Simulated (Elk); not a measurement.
# Magnetic state of NiS from several starts

Does NiS prefer parallel or opposed moments, or none?

Method: PBE with U = 6.00 eV on Ni d (around mean field); all-electron APW+lo, Dirac cores, scalar-relativistic bands, in Elk 11.2.3 (patched build).

### 1. Set-up

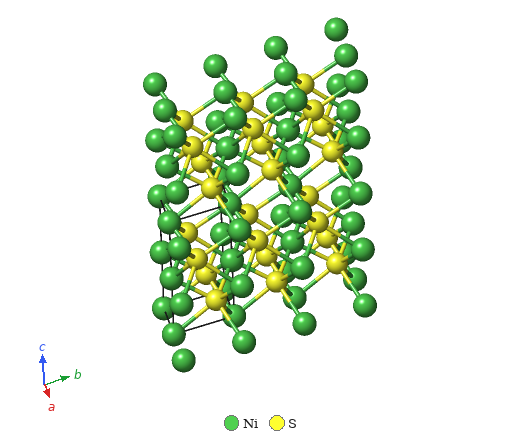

The cell as given, slightly off an axis (nickel green, sulfur yellow). 2×3×2 cells are drawn. Bonds to atoms that aren't drawn are left out. Some periodic images of atoms are drawn too.

### 2. Run 1 (ferro ++)

The parallel start comes first: it fits the smallest cell, keeps the most symmetry and shows whether parallel moments form. A Hubbard term is added for the open shell, at a value in common use.

The last three numbers of an atom's line are a seed field in its sphere. It points against the wanted moment and shrinks by the factor reducebf each loop.

The input, elk.in:

```
tasks
  0

xctype
  20

rgkmax
  7.0

nempty
  12

swidth
  0.002

reducebf
  0.6

epsengy
  1e-05

maxscl
  100

lmaxi
  3

spinpol
  .true.

sppath
  './'

avec
  6.51124033501 0.00000000000 0.00000000000
  -3.25562016751 5.63889954030 0.00000000000
  0.00000000000 0.00000000000 10.21396970360

atoms
  2
  'Ni.in'
  2
  0.0000000000 0.0000000000 0.0000000000   0.000000 0.000000 -0.200000
  0.0000000000 0.0000000000 0.5000000000   0.000000 0.000000 -0.200000
  'S.in'
  2
  0.3333333333 0.6666666667 0.2750000000   0.000000 0.000000 0.000000
  0.6666666667 0.3333333333 0.7750000000   0.000000 0.000000 0.000000

ngridk
  6 6 6

dft+u
  2 1
  1 2 0.220496 0.000000
```

On the command line:

```bash
OMP_NUM_THREADS=4 elk
```

Numbers of over 12 decimals in the logs are rounded to 6 here.

The log of the run:

```text
Warning(gndstate): core states of species 1 leak from the muffin-tin :   0.5275742080E-03
Warning(gndstate): core states of species 2 leak from the muffin-tin :   0.1551390711E-03
Warning(gndstate): forces or DFT+U at lmaxo under 8 : 6
  [figures from our tests cut]: type lmaxo 8 and lmaxapw 10

--- INFO.OUT ---
┌─────────────────────────┐
│ Elk code version 11.2.3 │
└─────────────────────────┘

All units are atomic (Hartree, Bohr, etc.)

┌─────────────────────────────────────────────────┐
│ Ground-state run starting from atomic densities │
└─────────────────────────────────────────────────┘

Lattice vectors :
   6.511240335       0.000000000       0.000000000
  -3.255620168       5.638899540       0.000000000
   0.000000000       0.000000000       10.21396970

Reciprocal lattice vectors :
  0.9649751789      0.5571286793      -0.000000000
   0.000000000       1.114257359       0.000000000
   0.000000000      -0.000000000      0.6151560548

Unit cell volume      :    375.0184622
Brillouin zone volume :   0.6614346717

Muffin-tin inner radius fraction :   0.1000000000E-01

Nuclei treated as point charges

Species : 1 (Ni)
 parameters loaded from : Ni.in
 name : nickel
 nuclear charge    :   -28.00000000
 electronic charge :    28.00000000
 atomic mass :    106991.5231
 muffin-tin radius :    2.272737669
 number of radial points in muffin-tin :    993
 inner part over the whole radius :   0.9947310523E-02
 number on inner part of muffin-tin    :    700
 approximate nuclear radius :   0.7325707712E-04
 number of mesh points to nuclear radius :    336
 atomic positions (lattice), magnetic fields (Cartesian) :
  1 :   0.00000000  0.00000000  0.00000000    0.00000000  0.00000000 -0.20000000
  2 :   0.00000000  0.00000000  0.50000000    0.00000000  0.00000000 -0.20000000

Species : 2 (S)
 parameters loaded from : S.in
 name : sulphur
 nuclear charge    :   -16.00000000
 electronic charge :    16.00000000
 atomic mass :    58450.91931
 muffin-tin radius :    2.083342863
 number of radial points in muffin-tin :    793
 inner part over the whole radius :   0.9862858548E-02
 number on inner part of muffin-tin    :    553
 approximate nuclear radius :   0.6195814986E-04
 number of mesh points to nuclear radius :    251
 atomic positions (lattice), magnetic fields (Cartesian) :
  1 :   0.33333333  0.66666667  0.27500000    0.00000000  0.00000000  0.00000000
  2 :   0.66666667  0.33333333  0.77500000    0.00000000  0.00000000  0.00000000

Total number of atoms per unit cell :    4
Total muffin-tin volume :    174.1014044
 ratio of muffin-tin to unit cell volume :   0.4642475555

Spin treatment :
 spin-polarised
 global magnetic field (Cartesian) :    0.000000000       0.000000000       0.000000000
 collinear magnetisation in z-direction

Number of Bravais lattice symmetries :   24
Number of crystal symmetries         :   12
Crystal has no inversion symmetry
Complex Hermitian eigensolver will be used

k-point grid :      6     6     6
k-point offset :    0.000000000       0.000000000       0.000000000
k-point set is reduced with full crystal symmetry group
Total number of k-points :       42

Muffin-tin radius times maximum |G+k| :    7.000000000
 using average radius
Maximum |G+k| for APW functions       :    3.213898342
Maximum (1/2)|G+k|²                   :    5.164571275
Maximum |G| for potential and density :    12.00000000
Constant for pseudocharge density :    7
 order of it for each species :   14  14
 order of it for pair densities of each species (exact exchange by exxq0 0: 14) :   11   8
Radial integration step length :    1

G-vector grid sizes :     25    25    40
Number of G-vectors :    10959

Maximum angular momentum used for
 APW functions            :    8
 outer part of muffin-tin :    6
 inner part of muffin-tin :    3

Total nuclear charge    :   -88.00000000
Total core charge       :    44.00000000
Total valence charge    :    44.00000000
Total excess charge     :    0.000000000
Total electronic charge :    88.00000000

Effective Wigner radius, rₛ :    1.005758679

Number of empty states         :     48
Total number of valence states :    142
Total number of core states    :     44

Third-order local-orbitals added for an l without core states : T
Total number of local-orbitals :     54

Exchange-correlation functional :     20     0     0
 Perdew-Burke-Ernzerhof, Phys. Rev. Lett. 77, 3865 (1996)
 gradient requirement :    1
 generalised gradient approximation (GGA)

DFT+U calculation
 around mean field (AMF)
 see Phys. Rev. B 49, 14211 (1994)
 species : 1 (Ni), l = 2, U =   0.22049600, J =   0.00000000

Smearing type :    3
 Fermi-Dirac
Smearing width :   0.2000000000E-02
Effective electronic temperature (K) :    631.5500496

Mixing type :    3
 Broyden mixing, J. Phys. A: Math. Gen. 17, L317 (1984)

Kohn-Sham potential initialised from atomic data

┌──────────────────────────────┐
│ Self-consistent loop started │
└──────────────────────────────┘

┌─────────────────┐
│ Loop number : 1 │
└─────────────────┘

Energies :
 Fermi                       :     0.140095
 sum of occupied eigenvalues :     -2204.9752486765
 electron kinetic            :      3896.3798465611
 core electron kinetic       :      3548.6937494150
 Coulomb                     :     -7558.2526133413
 Coulomb potential           :     -5847.7877725789
 nuclear-nuclear             :     -624.88186899060
 electron-nuclear            :     -8036.9258560539
 Hartree                     :      1103.5551117032
 Madelung                    :     -4634.3587270518
 xc potential                :     -253.43037135738
 xc effective B-field        :    -0.60635594585180E-01
 external B-field            :      0.000000
 exchange                    :     -175.04907882844
 correlation                 :     -3.968012
 DFT+U                       :     0.18694376432164E-01
 electron entropic           :    -0.13322910435884E-02
 total energy                :     -3840.8724952913
 (external B-field energy excluded from total)

Density of states at Fermi energy :    103.6195990
 (states/Hartree/unit cell)

Estimated indirect band gap :   0.3554897258E-03
 from k-point 4 to k-point 37
Estimated direct band gap   :   0.2359025902E-02
 at k-point 8

Charges :
 core                        :    44.00000000
 valence                     :    44.00000000
 interstitial                :    5.668469844
 muffin-tins (core leakage)
  species : 1 (Ni)
   atom 1                    :    27.14301776     (  0.5309636627E-03)
   atom 2                    :    27.14301776     (  0.5309636627E-03)
  species : 2 (S)
   atom 1                    :    14.02274732     (  0.1534701691E-03)
   atom 2                    :    14.02274732     (  0.1534701691E-03)
 total in muffin-tins        :    82.33153016
 total calculated charge     :    87.99715372
 total charge                :    88.00000000
 error                       :   0.2846277403E-02

Moments :
 interstitial                :   0.1289490919E-01
 muffin-tins
  species : 1 (Ni)
   atom 1                    :    1.075264654
   atom 2                    :    1.075264654
  species : 2 (S)
   atom 1                    :   0.1377796915
   atom 2                    :   0.1377796915
 total in muffin-tins        :    2.426088692
 total moment                :    2.438983601

┌─────────────────┐
│ Loop number : 2 │
└─────────────────┘

Energies :
 Fermi                       :     0.150879
 sum of occupied eigenvalues :     -2204.8364511892
 electron kinetic            :      3896.5212752633
 core electron kinetic       :      3549.7795868264
 Coulomb                     :     -7556.4257824514
 Coulomb potential           :     -5851.0154815480
 nuclear-nuclear             :     -624.88186899060
 electron-nuclear            :     -8030.0037742581
 Hartree                     :      1098.4598607974
 Madelung                    :     -4630.9180416774
 xc potential                :     -250.16431569142
 xc effective B-field        :    -0.109436
 external B-field            :      0.000000
 exchange                    :     -174.86302599528
 correlation                 :     -3.960180
 DFT+U                       :     0.69662530783589E-01
 electron entropic           :    -0.81857937882609E-03
 total energy                :     -3838.6588689932
 (external B-field energy excluded from total)

Density of states at Fermi energy :    60.84736470
 (states/Hartree/unit cell)

Estimated indirect band gap :   0.1388858291E-02
 from k-point 34 to k-point 16
Estimated direct band gap   :   0.5965303656E-02
 at k-point 34

Charges :
 core                        :    44.00000000
 valence                     :    44.00000000
 interstitial                :    5.735588314
 muffin-tins (core leakage)
  species : 1 (Ni)
   atom 1                    :    26.97003772     (  0.5319339903E-03)
   atom 2                    :    26.97003772     (  0.5319339903E-03)
  species : 2 (S)
   atom 1                    :    14.16216812     (  0.1534007816E-03)
   atom 2                    :    14.16216812     (  0.1534007816E-03)
 total in muffin-tins        :    82.26441169
 total calculated charge     :    87.99713611
 total charge                :    88.00000000
 error                       :   0.2863886622E-02

Moments :
 interstitial                :   0.6825024797E-01
 muffin-tins
  species : 1 (Ni)
   atom 1                    :    1.327492095
   atom 2                    :    1.327492095
  species : 2 (S)
   atom 1                    :   0.1463695696
   atom 2                    :   0.1463695696
 total in muffin-tins        :    2.947723329
 total moment                :    3.015973577

RMS change in Kohn-Sham potential (target) :    4.543807554     (  0.1000000000E-05)
Absolute change in total energy (target)   :    2.213626298     (  0.1000000000E-04)

[... loops 3 to 26 left out ...]

┌──────────────────┐
│ Loop number : 27 │
└──────────────────┘

Energies :
 Fermi                       :     0.308299
 sum of occupied eigenvalues :     -2193.3785379003
 electron kinetic            :      3892.2903252772
 core electron kinetic       :      3548.2451562020
 Coulomb                     :     -7553.9735865340
 Coulomb potential           :     -5853.9373750392
 nuclear-nuclear             :     -624.88186899060
 electron-nuclear            :     -8022.0480749001
 Hartree                     :      1092.9563573566
 Madelung                    :     -4627.0048990144
 xc potential                :     -231.53939728716
 xc effective B-field        :    -0.192091
 external B-field            :      0.000000
 exchange                    :     -174.67124173423
 correlation                 :     -3.950285
 DFT+U                       :     0.150860
 electron entropic           :    -0.47842344146984E-04
 total energy                :     -3840.1539754617
 (external B-field energy excluded from total)

Density of states at Fermi energy :    2.310417323
 (states/Hartree/unit cell)

Estimated indirect band gap :   0.1268847542E-01
 from k-point 4 to k-point 2
Estimated direct band gap   :   0.1470557532E-01
 at k-point 1

Charges :
 core                        :    44.00000000
 valence                     :    44.00000000
 interstitial                :    5.817555923
 muffin-tins (core leakage)
  species : 1 (Ni)
   atom 1                    :    26.78253041     (  0.5275741483E-03)
   atom 2                    :    26.78253041     (  0.5275741483E-03)
  species : 2 (S)
   atom 1                    :    14.30869163     (  0.1551390698E-03)
   atom 2                    :    14.30869163     (  0.1551390698E-03)
 total in muffin-tins        :    82.18244408
 total calculated charge     :    87.99726870
 total charge                :    88.00000000
 error                       :   0.2731298477E-02

Moments :
 interstitial                :   0.2545505703
 muffin-tins
  species : 1 (Ni)
   atom 1                    :    1.630212901
   atom 2                    :    1.630212901
  species : 2 (S)
   atom 1                    :   0.2401043453
   atom 2                    :   0.2401043453
 total in muffin-tins        :    3.740634492
 total moment                :    3.995185062

RMS change in Kohn-Sham potential (target) :   0.4216825738E-06 (  0.1000000000E-05)
Absolute change in total energy (target)   :   0.9640953067E-05 (  0.1000000000E-04)

Convergence targets achieved

┌──────────────────┐
│ Loop number : 28 │
└──────────────────┘

Energies :
 Fermi                       :     0.308299
 sum of occupied eigenvalues :     -2193.3785282254
 electron kinetic            :      3892.2903254437
 core electron kinetic       :      3548.2451593120
 Coulomb                     :     -7553.9735797764
 Coulomb potential           :     -5853.9373776428
 nuclear-nuclear             :     -624.88186899060
 electron-nuclear            :     -8022.0480592672
 Hartree                     :      1092.9563484814
 Madelung                    :     -4627.0048909550
 xc potential                :     -231.53938537418
 xc effective B-field        :    -0.192091
 external B-field            :      0.000000
 exchange                    :     -174.67124121179
 correlation                 :     -3.950285
 DFT+U                       :     0.150860
 electron entropic           :    -0.47846192143021E-04
 total energy                :     -3840.1539681042
 (external B-field energy excluded from total)

Density of states at Fermi energy :    2.310684415
 (states/Hartree/unit cell)

Estimated indirect band gap :   0.1268752068E-01
 from k-point 4 to k-point 2
Estimated direct band gap   :   0.1470566748E-01
 at k-point 1

Charges :
 core                        :    44.00000000
 valence                     :    44.00000000
 interstitial                :    5.817555917
 muffin-tins (core leakage)
  species : 1 (Ni)
   atom 1                    :    26.78253011     (  0.5275742080E-03)
   atom 2                    :    26.78253011     (  0.5275742080E-03)
  species : 2 (S)
   atom 1                    :    14.30869193     (  0.1551390711E-03)
   atom 2                    :    14.30869193     (  0.1551390711E-03)
 total in muffin-tins        :    82.18244408
 total calculated charge     :    87.99726870
 total charge                :    88.00000000
 error                       :   0.2731299802E-02

Moments :
 interstitial                :   0.2545500633
 muffin-tins
  species : 1 (Ni)
   atom 1                    :    1.630212193
   atom 2                    :    1.630212193
  species : 2 (S)
   atom 1                    :   0.2401050165
   atom 2                    :   0.2401050165
 total in muffin-tins        :    3.740634420
 total moment                :    3.995184483

┌──────────────────────────────┐
│ Self-consistent loop stopped │
└──────────────────────────────┘

Warning : core states of species 1 leak from the muffin-tin :   0.5275742080E-03

Warning : core states of species 2 leak from the muffin-tin :   0.1551390711E-03

Warning : forces or DFT+U at lmaxo under 8 : 6

Wrote STATE.OUT
```

Wall time 4.3 min (4 threads of Arm Neoverse V1, shared host); peak memory 0.29 GiB; 16 min of CPU time.

Spin moment in the muffin-tin sphere by atom:

| atom | spin moment in the muffin-tin sphere (μB) |
| --- | --- |
| Ni1 | 1.63 |
| Ni2 | 1.63 |
| S3 | 0.24 |
| S4 | 0.24 |

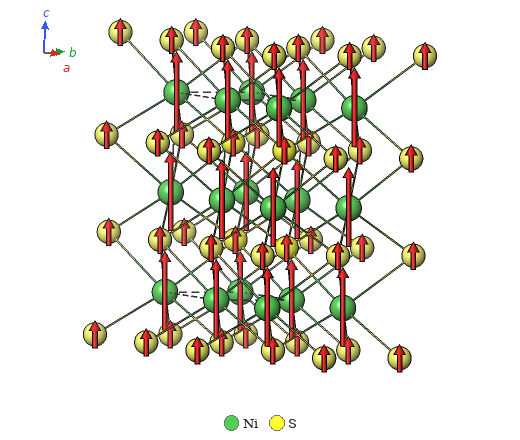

Spin moment in the muffin-tin sphere as arrows, the longest 1.63 μB. Up and down stand for the sign. Arrows give size and sign along the axis of quantisation, drawn up and down the page. Each arrow also spans its atom, so small moments look longer than they are. 2×1×1 cells are drawn. Some periodic images of atoms are drawn too.

This step gave:

```yaml
density_of_states_at_the_fermi_level: 0.08492 states/eV/cell
moment_between_the_spheres: 0.2545 μB
magnetization: 3.995 μB
final_state: ferromagnetic
```

After 28 cycles the largest moment stands at 1.63 μB.

(Continued in part 2 of 2.)

[Logs and program files are shortened in this print: banners, set-up blocks, solver, clock and traceback lines can be left out without a mark of their own.]

[Logs are printed without paths, hosts, clocks, repeated set-up lines and the standing remarks that a program may print on its own settings, such as how far it seeks lower states.]

[Hosts, paths, dates, database ids (printed as entryN), source tags and the programs' standing remarks are cut or masked in the printed files.]

[Where a cell is said to come from a database of computed structures, the database is the Materials Project.]
